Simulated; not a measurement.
**LiPH2 (triplet): B3LYP, r2SCAN0 over a scan of the distance P1–H3, 6-31G**

How well do these functionals follow the top wave-function level for LiPH2 (triplet) over a scan of the distance P1–H3?

Program: an electronic-structure code, Gaussian basis. Level of theory: 6-31G, all electrons in the functionals. These are calculated values, not measurements.

The runs, in order: B3LYP, r2SCAN0, at 1.133 Å; 1.304 Å; 1.430 Å; 1.595 Å; 1.733 Å; 1.956 Å; 2.255 Å; 2.667 Å; 3.070 Å; 3.895 Å; 4.952 Å.

50 further runs of the same task are left out: 33 for a known fault of the program, 10 that didn't finish, 7 set aside as unsound or not needed.

**1. What is computed**

The geometry derives from a PBE0/def2-TZVP stationary point (not a proven minimum). One bond is set to the value named and the two fragments are kept rigid.

4 atoms, charge 0, spin multiplicity 3.

Atoms are counted from 1 here; the program's logs count them from 0.

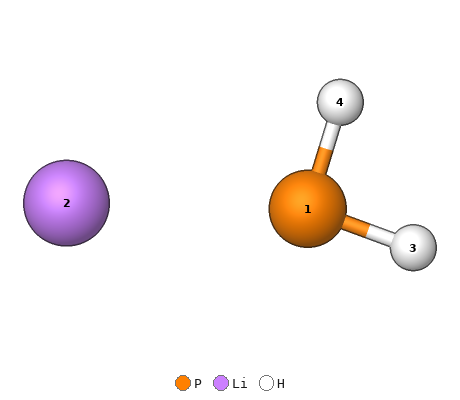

The geometry (phosphorus orange, lithium purple, hydrogen white); atoms are numbered from 1 in the order of the file.

As a file:

```
P     0.0000    0.0273    0.4890
Li    0.0000   -0.0011   -2.5774
H     0.0000    0.5043    1.8369
H     0.0000   -1.3360    0.8868
```

No dispersion term is added. B3LYP takes the VWN-RPA correlation.

The geometry shown and the zero of energy belong to the point 1.430 Å. The yardstick, FCI, and other wave-function levels (R restricted, U unrestricted, valence and pair active spaces) come from earlier runs.

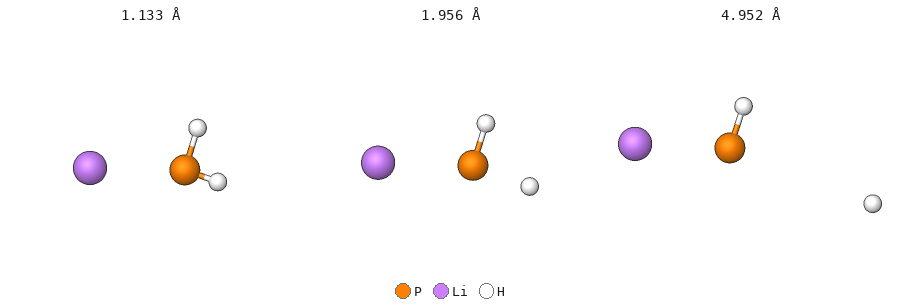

Three points of the scan; sticks are drawn by distance.

**2. B3LYP, 1.133 Å**

The input, in.yaml:

```yaml
crystal:
  periodic: [false, false, false]
  atoms:
    - {symbol: P, position_ang: [0.000000, 0.029816, 0.496020]}
    - {symbol: Li, position_ang: [0.000000, 0.001387, -2.570384]}
    - {symbol: H, position_ang: [0.000000, 0.407776, 1.564118]}
    - {symbol: H, position_ang: [0.000000, -1.333550, 0.893815]}
basis:
  gaussian: {orbitals: 6-31G}
magnetization: {spin_polarized: true, initial_magnetization: 2}
hamiltonian: {xc: {name: B3LYP}}
```

Command:

```console
$ dft run in.yaml --threads 1 --pin off --events-out ev --progress --plain --max-ram 2393MiB
```

Log:

```text
Functional definition: B3LYP
  name "B3LYP"
  cite "Stephens, Devlin, Chabalowski & Frisch, J. Phys. Chem. 98, 11623 (1994) doi:10.1021/j100096a001"
  cite "Becke, Phys. Rev. A 38, 3098 (1988) doi:10.1103/PhysRevA.38.3098"
  cite "Lee, Yang & Parr, Phys. Rev. B 37, 785 (1988) doi:10.1103/PhysRevB.37.785"
  cite "Vosko, Wilk & Nusair, Can. J. Phys. 58, 1200 (1980) doi:10.1139/p80-159"
  parameter a0 = 0.2
  parameter ax = 0.72
  parameter ac = 0.81
  exchange = (1 - a0 - ax)*slater_x + ax*b88_x + a0*exact_x
  correlation = (1 - ac)*vwn_rpa_c + ac*lyp_c
330 factors; integrals over basis functions are off by at most 2.5e-4 eV
mean field evaluation 1: about -9521.1508 eV, gradient 4.9e0 eV
mean field evaluation 2: about -9521.2997 eV, gradient 3.4e0 eV
mean field evaluation 4: about -9521.3895 eV, gradient 3.2e-1 eV
mean field evaluation 8: about -9521.4571 eV, gradient 3.1e-2 eV
mean field evaluation 16: about -9521.4572 eV, gradient 6.6e-5 eV
mean field -9521.45716873 eV, -349.9070970754 hartree, gradient 6.6e-5 eV, S^2 2.001883; 0 other end points of the search recorded, 0 dependent functions left out
reference -9521.45738420 eV, -349.9071049937 hartree; 11, 9 occupied and 15, 17 virtual orbitals, 330 factors
Total energy: -9521.45738420 eV, -349.9071049937 hartree
```

Wall time 1.2 s (1 thread of Arm Neoverse V1, shared host).

From the report: ⟨S²⟩ of the determinant 2.002 (pure triplet: 2.00).

**3. B3LYP, 1.304 Å**

The input, in.yaml:

```yaml
crystal:
  periodic: [false, false, false]
  atoms:
    - {symbol: P, position_ang: [0.000000, 0.028376, 0.491950]}
    - {symbol: Li, position_ang: [0.000000, -0.000053, -2.574454]}
    - {symbol: H, position_ang: [0.000000, 0.463381, 1.721254]}
    - {symbol: H, position_ang: [0.000000, -1.334990, 0.889745]}
basis:
  gaussian: {orbitals: 6-31G}
magnetization: {spin_polarized: true, initial_magnetization: 2}
hamiltonian: {xc: {name: B3LYP}}
```

Same command.

Log (excerpt; [...] marks lines left out):

```text
Functional definition: B3LYP
  name "B3LYP"
  cite "Stephens, Devlin, Chabalowski & Frisch, J. Phys. Chem. 98, 11623 (1994) doi:10.1021/j100096a001"
  cite "Becke, Phys. Rev. A 38, 3098 (1988) doi:10.1103/PhysRevA.38.3098"
  cite "Lee, Yang & Parr, Phys. Rev. B 37, 785 (1988) doi:10.1103/PhysRevB.37.785"
  cite "Vosko, Wilk & Nusair, Can. J. Phys. 58, 1200 (1980) doi:10.1139/p80-159"
[...]
330 factors; integrals over basis functions are off by at most 2.5e-4 eV
[...]
mean field -9522.87623022 eV, -349.9592466234 hartree, gradient 1.9e-5 eV, S^2 2.001820; 0 other end points of the search recorded, 0 dependent functions left out
reference -9522.87644828 eV, -349.9592546369 hartree; 11, 9 occupied and 15, 17 virtual orbitals, 330 factors
Total energy: -9522.87644828 eV, -349.9592546369 hartree
```

It took 1.3 s on 1 thread of Arm Neoverse V1, shared host.

From the report: ⟨S²⟩ of the determinant 2.002 (pure triplet: 2.00).

**4. B3LYP, 1.430 Å**

The input, in.yaml:

```yaml
crystal:
  periodic: [false, false, false]
  atoms:
    - {symbol: P, position_ang: [0.000000, 0.027316, 0.488956]}
    - {symbol: Li, position_ang: [0.000000, -0.001113, -2.577448]}
    - {symbol: H, position_ang: [0.000000, 0.504297, 1.836882]}
    - {symbol: H, position_ang: [0.000000, -1.336050, 0.886751]}
basis:
  gaussian: {orbitals: 6-31G}
magnetization: {spin_polarized: true, initial_magnetization: 2}
hamiltonian: {xc: {name: B3LYP}}
```

Same command.

Log (excerpt; [...] marks lines left out):

```text
Functional definition: B3LYP
  name "B3LYP"
  cite "Stephens, Devlin, Chabalowski & Frisch, J. Phys. Chem. 98, 11623 (1994) doi:10.1021/j100096a001"
  cite "Becke, Phys. Rev. A 38, 3098 (1988) doi:10.1103/PhysRevA.38.3098"
  cite "Lee, Yang & Parr, Phys. Rev. B 37, 785 (1988) doi:10.1103/PhysRevB.37.785"
  cite "Vosko, Wilk & Nusair, Can. J. Phys. 58, 1200 (1980) doi:10.1139/p80-159"
[...]
330 factors; integrals over basis functions are off by at most 2.5e-4 eV
[...]
mean field -9523.15430736 eV, -349.9694657697 hartree, gradient 3.1e-5 eV, S^2 2.001767; 0 other end points of the search recorded, 0 dependent functions left out
reference -9523.15452651 eV, -349.9694738232 hartree; 11, 9 occupied and 15, 17 virtual orbitals, 330 factors
Total energy: -9523.15452651 eV, -349.9694738232 hartree
```

Run time: 1.3 s. Hardware: 1 thread of Arm Neoverse V1, shared host.

From the report: ⟨S²⟩ of the determinant 2.002 (pure triplet: 2.00).

**5. B3LYP, 1.595 Å**

The input, in.yaml:

```yaml
crystal:
  periodic: [false, false, false]
  atoms:
    - {symbol: P, position_ang: [0.000000, 0.025925, 0.485026]}
    - {symbol: Li, position_ang: [0.000000, -0.002504, -2.581378]}
    - {symbol: H, position_ang: [0.000000, 0.558006, 1.988660]}
    - {symbol: H, position_ang: [0.000000, -1.337441, 0.882821]}
basis:
  gaussian: {orbitals: 6-31G}
magnetization: {spin_polarized: true, initial_magnetization: 2}
hamiltonian: {xc: {name: B3LYP}}
```

The command is unchanged.

Log (excerpt; [...] marks lines left out):

```text
Functional definition: B3LYP
  name "B3LYP"
  cite "Stephens, Devlin, Chabalowski & Frisch, J. Phys. Chem. 98, 11623 (1994) doi:10.1021/j100096a001"
  cite "Becke, Phys. Rev. A 38, 3098 (1988) doi:10.1103/PhysRevA.38.3098"
  cite "Lee, Yang & Parr, Phys. Rev. B 37, 785 (1988) doi:10.1103/PhysRevB.37.785"
  cite "Vosko, Wilk & Nusair, Can. J. Phys. 58, 1200 (1980) doi:10.1139/p80-159"
[...]
330 factors; integrals over basis functions are off by at most 2.8e-4 eV
[...]
mean field -9523.05516843 eV, -349.9658224811 hartree, gradient 5.2e-5 eV, S^2 2.001652; 0 other end points of the search recorded, 0 dependent functions left out
reference -9523.05538906 eV, -349.9658305893 hartree; 11, 9 occupied and 15, 17 virtual orbitals, 330 factors
Total energy: -9523.05538906 eV, -349.9658305893 hartree
```

Wall time 1.3 s (1 thread of Arm Neoverse V1, shared host).

From the report: ⟨S²⟩ of the determinant 2.002 (pure triplet: 2.00).

From 1.430 Å: +9.6 kJ/mol.

**6. B3LYP, 1.733 Å**

The input, in.yaml:

```yaml
crystal:
  periodic: [false, false, false]
  atoms:
    - {symbol: P, position_ang: [0.000000, 0.024763, 0.481742]}
    - {symbol: Li, position_ang: [0.000000, -0.003666, -2.584662]}
    - {symbol: H, position_ang: [0.000000, 0.602879, 2.115471]}
    - {symbol: H, position_ang: [0.000000, -1.338603, 0.879537]}
basis:
  gaussian: {orbitals: 6-31G}
magnetization: {spin_polarized: true, initial_magnetization: 2}
hamiltonian: {xc: {name: B3LYP}}
```

The command is unchanged.

Log (excerpt; [...] marks lines left out):

```text
Functional definition: B3LYP
  name "B3LYP"
  cite "Stephens, Devlin, Chabalowski & Frisch, J. Phys. Chem. 98, 11623 (1994) doi:10.1021/j100096a001"
  cite "Becke, Phys. Rev. A 38, 3098 (1988) doi:10.1103/PhysRevA.38.3098"
  cite "Lee, Yang & Parr, Phys. Rev. B 37, 785 (1988) doi:10.1103/PhysRevB.37.785"
  cite "Vosko, Wilk & Nusair, Can. J. Phys. 58, 1200 (1980) doi:10.1139/p80-159"
[...]
330 factors; integrals over basis functions are off by at most 2.6e-4 eV
[...]
mean field -9522.79340815 eV, -349.9562029683 hartree, gradient 2.9e-5 eV, S^2 2.001640; 0 other end points of the search recorded, 0 dependent functions left out
reference -9522.79362994 eV, -349.9562111190 hartree; 11, 9 occupied and 15, 17 virtual orbitals, 330 factors
Total energy: -9522.79362994 eV, -349.9562111190 hartree
```

It took 1.4 s on 1 thread of Arm Neoverse V1, shared host.

From the report: ⟨S²⟩ of the determinant 2.002 (pure triplet: 2.00).

From 1.430 Å: +34.8 kJ/mol.

**7. B3LYP, 1.956 Å**

The input, in.yaml:

```yaml
crystal:
  periodic: [false, false, false]
  atoms:
    - {symbol: P, position_ang: [0.000000, 0.022885, 0.476435]}
    - {symbol: Li, position_ang: [0.000000, -0.005544, -2.589969]}
    - {symbol: H, position_ang: [0.000000, 0.675393, 2.320390]}
    - {symbol: H, position_ang: [0.000000, -1.340481, 0.874230]}
basis:
  gaussian: {orbitals: 6-31G}
magnetization: {spin_polarized: true, initial_magnetization: 2}
hamiltonian: {xc: {name: B3LYP}}
```

Launched as before.

Log (excerpt; [...] marks lines left out):

```text
Functional definition: B3LYP
  name "B3LYP"
  cite "Stephens, Devlin, Chabalowski & Frisch, J. Phys. Chem. 98, 11623 (1994) doi:10.1021/j100096a001"
  cite "Becke, Phys. Rev. A 38, 3098 (1988) doi:10.1103/PhysRevA.38.3098"
  cite "Lee, Yang & Parr, Phys. Rev. B 37, 785 (1988) doi:10.1103/PhysRevB.37.785"
  cite "Vosko, Wilk & Nusair, Can. J. Phys. 58, 1200 (1980) doi:10.1139/p80-159"
[...]
330 factors; integrals over basis functions are off by at most 2.5e-4 eV
[...]
mean field -9522.29511129 eV, -349.9378908966 hartree, gradient 1.4e-5 eV, S^2 2.005466; 0 other end points of the search recorded, 0 dependent functions left out
reference -9522.29533475 eV, -349.9378991083 hartree; 11, 9 occupied and 15, 17 virtual orbitals, 330 factors
Total energy: -9522.29533475 eV, -349.9378991083 hartree
```

It took 1.4 s on 1 thread of Arm Neoverse V1, shared host.

From the report: ⟨S²⟩ of the determinant 2.005 (pure triplet: 2.00).

From 1.430 Å: +82.9 kJ/mol.

**8. B3LYP, 2.255 Å**

The input, in.yaml:

```yaml
crystal:
  periodic: [false, false, false]
  atoms:
    - {symbol: P, position_ang: [0.000000, 0.020368, 0.469320]}
    - {symbol: Li, position_ang: [0.000000, -0.008061, -2.597084]}
    - {symbol: H, position_ang: [0.000000, 0.772619, 2.595148]}
    - {symbol: H, position_ang: [0.000000, -1.342998, 0.867115]}
basis:
  gaussian: {orbitals: 6-31G}
magnetization: {spin_polarized: true, initial_magnetization: 2}
hamiltonian: {xc: {name: B3LYP}}
```

Launched as before.

Log (excerpt; [...] marks lines left out):

```text
Functional definition: B3LYP
  name "B3LYP"
  cite "Stephens, Devlin, Chabalowski & Frisch, J. Phys. Chem. 98, 11623 (1994) doi:10.1021/j100096a001"
  cite "Becke, Phys. Rev. A 38, 3098 (1988) doi:10.1103/PhysRevA.38.3098"
  cite "Lee, Yang & Parr, Phys. Rev. B 37, 785 (1988) doi:10.1103/PhysRevB.37.785"
  cite "Vosko, Wilk & Nusair, Can. J. Phys. 58, 1200 (1980) doi:10.1139/p80-159"
[...]
330 factors; integrals over basis functions are off by at most 2.5e-4 eV
[...]
mean field -9521.75370827 eV, -349.9179947024 hartree, gradient 4.3e-5 eV, S^2 2.034754; 2 other end points of the search recorded, 0 dependent functions left out
reference -9521.75393696 eV, -349.9180031065 hartree; 11, 9 occupied and 15, 17 virtual orbitals, 330 factors
Total energy: -9521.75393696 eV, -349.9180031065 hartree
```

It took 1.5 s on 1 thread of Arm Neoverse V1, shared host.

From the report: ⟨S²⟩ of the determinant 2.035 (pure triplet: 2.00).

From 1.430 Å: +135.1 kJ/mol.

**9. B3LYP, 2.667 Å**

The input, in.yaml:

```yaml
crystal:
  periodic: [false, false, false]
  atoms:
    - {symbol: P, position_ang: [0.000000, 0.016898, 0.459516]}
    - {symbol: Li, position_ang: [0.000000, -0.011531, -2.606888]}
    - {symbol: H, position_ang: [0.000000, 0.906590, 2.973743]}
    - {symbol: H, position_ang: [0.000000, -1.346468, 0.857311]}
basis:
  gaussian: {orbitals: 6-31G}
magnetization: {spin_polarized: true, initial_magnetization: 2}
hamiltonian: {xc: {name: B3LYP}}
```

Same command.

Log (excerpt; [...] marks lines left out):

```text
Functional definition: B3LYP
  name "B3LYP"
  cite "Stephens, Devlin, Chabalowski & Frisch, J. Phys. Chem. 98, 11623 (1994) doi:10.1021/j100096a001"
  cite "Becke, Phys. Rev. A 38, 3098 (1988) doi:10.1103/PhysRevA.38.3098"
  cite "Lee, Yang & Parr, Phys. Rev. B 37, 785 (1988) doi:10.1103/PhysRevB.37.785"
  cite "Vosko, Wilk & Nusair, Can. J. Phys. 58, 1200 (1980) doi:10.1139/p80-159"
[...]
330 factors; integrals over basis functions are off by at most 2.5e-4 eV
[...]
mean field -9521.40701978 eV, -349.9052541353 hartree, gradient 3.5e-5 eV, S^2 2.018134; 2 other end points of the search recorded, 0 dependent functions left out
reference -9521.40726061 eV, -349.9052629859 hartree; 11, 9 occupied and 15, 17 virtual orbitals, 330 factors
Total energy: -9521.40726061 eV, -349.9052629859 hartree
```

Wall time 1.3 s (1 thread of Arm Neoverse V1, shared host).

From the report: ⟨S²⟩ of the determinant 2.018 (pure triplet: 2.00).

From 1.430 Å: +168.6 kJ/mol.

**10. B3LYP, 3.070 Å**

The input, in.yaml:

```yaml
crystal:
  periodic: [false, false, false]
  atoms:
    - {symbol: P, position_ang: [0.000000, 0.013505, 0.449926]}
    - {symbol: Li, position_ang: [0.000000, -0.014924, -2.616478]}
    - {symbol: H, position_ang: [0.000000, 1.037634, 3.344068]}
    - {symbol: H, position_ang: [0.000000, -1.349861, 0.847721]}
basis:
  gaussian: {orbitals: 6-31G}
magnetization: {spin_polarized: true, initial_magnetization: 2}
hamiltonian: {xc: {name: B3LYP}}
```

The command is unchanged.

Log (excerpt; [...] marks lines left out):

```text
Functional definition: B3LYP
  name "B3LYP"
  cite "Stephens, Devlin, Chabalowski & Frisch, J. Phys. Chem. 98, 11623 (1994) doi:10.1021/j100096a001"
  cite "Becke, Phys. Rev. A 38, 3098 (1988) doi:10.1103/PhysRevA.38.3098"
  cite "Lee, Yang & Parr, Phys. Rev. B 37, 785 (1988) doi:10.1103/PhysRevB.37.785"
  cite "Vosko, Wilk & Nusair, Can. J. Phys. 58, 1200 (1980) doi:10.1139/p80-159"
[...]
330 factors; integrals over basis functions are off by at most 2.5e-4 eV
[...]
mean field -9521.30169187 eV, -349.9013834061 hartree, gradient 1.8e-5 eV, S^2 2.003823; 3 other end points of the search recorded, 0 dependent functions left out
reference -9521.30194205 eV, -349.9013926001 hartree; 11, 9 occupied and 15, 17 virtual orbitals, 330 factors
Total energy: -9521.30194205 eV, -349.9013926001 hartree
```

Run time: 1.5 s. Hardware: 1 thread of Arm Neoverse V1, shared host.

From the report: ⟨S²⟩ of the determinant 2.004 (pure triplet: 2.00).

From 1.430 Å: +178.7 kJ/mol.

**11. B3LYP, 3.895 Å**

The input, in.yaml:

```yaml
crystal:
  periodic: [false, false, false]
  atoms:
    - {symbol: P, position_ang: [0.000000, 0.006558, 0.430294]}
    - {symbol: Li, position_ang: [0.000000, -0.021871, -2.636110]}
    - {symbol: H, position_ang: [0.000000, 1.305901, 4.102178]}
    - {symbol: H, position_ang: [0.000000, -1.356808, 0.828089]}
basis:
  gaussian: {orbitals: 6-31G}
magnetization: {spin_polarized: true, initial_magnetization: 2}
hamiltonian: {xc: {name: B3LYP}}
```

The command is unchanged.

Log (excerpt; [...] marks lines left out):

```text
Functional definition: B3LYP
  name "B3LYP"
  cite "Stephens, Devlin, Chabalowski & Frisch, J. Phys. Chem. 98, 11623 (1994) doi:10.1021/j100096a001"
  cite "Becke, Phys. Rev. A 38, 3098 (1988) doi:10.1103/PhysRevA.38.3098"
  cite "Lee, Yang & Parr, Phys. Rev. B 37, 785 (1988) doi:10.1103/PhysRevB.37.785"
  cite "Vosko, Wilk & Nusair, Can. J. Phys. 58, 1200 (1980) doi:10.1139/p80-159"
[...]
331 factors; integrals over basis functions are off by at most 2.5e-4 eV
[...]
mean field -9521.24319011 eV, -349.8992335061 hartree, gradient 2.4e-5 eV, S^2 2.029830; 3 other end points of the search recorded, 0 dependent functions left out
reference -9521.24345740 eV, -349.8992433289 hartree; 11, 9 occupied and 15, 17 virtual orbitals, 331 factors
Total energy: -9521.24345740 eV, -349.8992433289 hartree
```

Wall time 1.4 s (1 thread of Arm Neoverse V1, shared host).

From the report: ⟨S²⟩ of the determinant 2.030 (pure triplet: 2.00).

From 1.430 Å: +184.4 kJ/mol.

**12. B3LYP, 4.952 Å**

The input, in.yaml:

```yaml
crystal:
  periodic: [false, false, false]
  atoms:
    - {symbol: P, position_ang: [0.000000, -0.002343, 0.405141]}
    - {symbol: Li, position_ang: [0.000000, -0.030772, -2.661263]}
    - {symbol: H, position_ang: [0.000000, 1.649608, 5.073477]}
    - {symbol: H, position_ang: [0.000000, -1.365709, 0.802936]}
basis:
  gaussian: {orbitals: 6-31G}
magnetization: {spin_polarized: true, initial_magnetization: 2}
hamiltonian: {xc: {name: B3LYP}}
```

Same command.

Log (excerpt; [...] marks lines left out):

```text
Functional definition: B3LYP
  name "B3LYP"
  cite "Stephens, Devlin, Chabalowski & Frisch, J. Phys. Chem. 98, 11623 (1994) doi:10.1021/j100096a001"
  cite "Becke, Phys. Rev. A 38, 3098 (1988) doi:10.1103/PhysRevA.38.3098"
  cite "Lee, Yang & Parr, Phys. Rev. B 37, 785 (1988) doi:10.1103/PhysRevB.37.785"
  cite "Vosko, Wilk & Nusair, Can. J. Phys. 58, 1200 (1980) doi:10.1139/p80-159"
[...]
330 factors; integrals over basis functions are off by at most 2.5e-4 eV
[...]
mean field -9521.23340608 eV, -349.8988739497 hartree, gradient 2.9e-5 eV, S^2 2.038262; 3 other end points of the search recorded, 0 dependent functions left out
reference -9521.23369821 eV, -349.8988846852 hartree; 11, 9 occupied and 15, 17 virtual orbitals, 330 factors
Total energy: -9521.23369821 eV, -349.8988846852 hartree
```

Wall time 1.4 s (1 thread of Arm Neoverse V1, shared host).

From the report: ⟨S²⟩ of the determinant 2.038 (pure triplet: 2.00).

From 1.430 Å: +185.3 kJ/mol.

**13. r2SCAN0, 1.133 Å**

The input, in.yaml:

```yaml
crystal:
  periodic: [false, false, false]
  atoms:
    - {symbol: P, position_ang: [0.000000, 0.029816, 0.496020]}
    - {symbol: Li, position_ang: [0.000000, 0.001387, -2.570384]}
    - {symbol: H, position_ang: [0.000000, 0.407776, 1.564118]}
    - {symbol: H, position_ang: [0.000000, -1.333550, 0.893815]}
basis:
  gaussian: {orbitals: 6-31G}
magnetization: {spin_polarized: true, initial_magnetization: 2}
hamiltonian: {xc: {name: r2SCAN0}}
```

Launched as before.

Log (excerpt; [...] marks lines left out):

```text
Functional definition: r2SCAN0
  name "r2SCAN0"
  cite "Bursch, Neugebauer, Ehlert & Grimme, J. Chem. Phys. 156, 134105 (2022) doi:10.1063/5.0086040"
  cite "Furness, Kaplan, Ning, Perdew & Sun, J. Phys. Chem. Lett. 11, 8208 (2020) doi:10.1021/acs.jpclett.0c02405"
  cite "Furness, Kaplan, Ning, Perdew & Sun, J. Phys. Chem. Lett. 11, 9248 (2020) doi:10.1021/acs.jpclett.0c03077"
  parent r2scan
[...]
330 factors; integrals over basis functions are off by at most 2.5e-4 eV
[...]
mean field -9519.67891738 eV, -349.8417475437 hartree, gradient 2.5e-5 eV, S^2 2.003809; 0 other end points of the search recorded, 0 dependent functions left out
reference -9519.67893321 eV, -349.8417481252 hartree; 11, 9 occupied and 15, 17 virtual orbitals, 330 factors
Total energy: -9519.67893321 eV, -349.8417481252 hartree
```

Run time: 2.6 s. Hardware: 1 thread of Arm Neoverse V1, shared host.

From the report: ⟨S²⟩ of the determinant 2.004 (pure triplet: 2.00).

**14. r2SCAN0, 1.304 Å**

The input, in.yaml:

```yaml
crystal:
  periodic: [false, false, false]
  atoms:
    - {symbol: P, position_ang: [0.000000, 0.028376, 0.491950]}
    - {symbol: Li, position_ang: [0.000000, -0.000053, -2.574454]}
    - {symbol: H, position_ang: [0.000000, 0.463381, 1.721254]}
    - {symbol: H, position_ang: [0.000000, -1.334990, 0.889745]}
basis:
  gaussian: {orbitals: 6-31G}
magnetization: {spin_polarized: true, initial_magnetization: 2}
hamiltonian: {xc: {name: r2SCAN0}}
```

Same command.

Log (excerpt; [...] marks lines left out):

```text
Functional definition: r2SCAN0
  name "r2SCAN0"
  cite "Bursch, Neugebauer, Ehlert & Grimme, J. Chem. Phys. 156, 134105 (2022) doi:10.1063/5.0086040"
  cite "Furness, Kaplan, Ning, Perdew & Sun, J. Phys. Chem. Lett. 11, 8208 (2020) doi:10.1021/acs.jpclett.0c02405"
  cite "Furness, Kaplan, Ning, Perdew & Sun, J. Phys. Chem. Lett. 11, 9248 (2020) doi:10.1021/acs.jpclett.0c03077"
  parent r2scan
[...]
330 factors; integrals over basis functions are off by at most 2.5e-4 eV
[...]
mean field -9521.07771066 eV, -349.8931522485 hartree, gradient 5.4e-5 eV, S^2 2.003647; 0 other end points of the search recorded, 0 dependent functions left out
reference -9521.07772655 eV, -349.8931528325 hartree; 11, 9 occupied and 15, 17 virtual orbitals, 330 factors
Total energy: -9521.07772655 eV, -349.8931528325 hartree
```

Wall time 2.7 s (1 thread of Arm Neoverse V1, shared host).

From the report: ⟨S²⟩ of the determinant 2.004 (pure triplet: 2.00).

[end of part 1 of 2]
